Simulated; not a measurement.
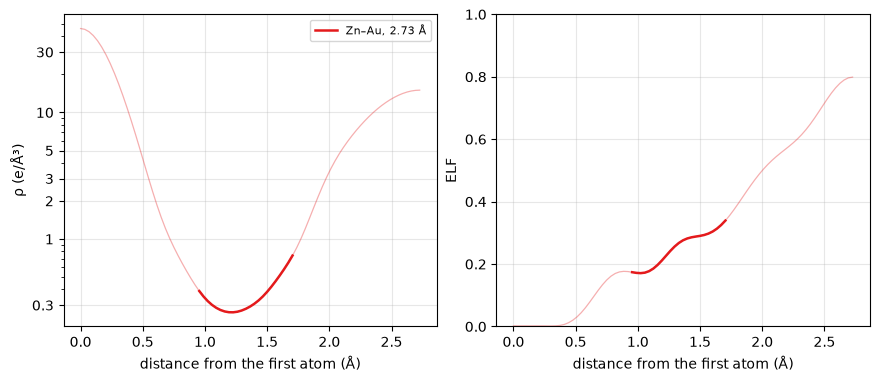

*ZnAu. Valence pseudo-density and electron localisation function along straight lines between neighbouring atoms. Thin, pale parts lie inside the atomic spheres.*

Space group Pm-3m; computed without spin polarisation.

Theory: DFT r2SCAN, scalar-relativistic, plane waves, PAW.

The density is the valence pseudo-density of a PAW calculation; it isn't the true density close to the nuclei.

Q: What can be read from the curves?

A: Zn–Au (2.73 Å): the density is about 0.29 e/Å³ at the midpoint, with its minimum of 0.26 e/Å³ about 1.2 Å from Zn; the ELF is about 0.30 at the midpoint: no shared electron pair shows on this line.

Cost: the r2SCAN cell relaxation behind this (2 atoms in its input) took 45 s of wall time on one thread of Arm Neoverse V2, with a peak memory of 0.44 GiB. The host was shared, so the time is rough. The program was a development build.
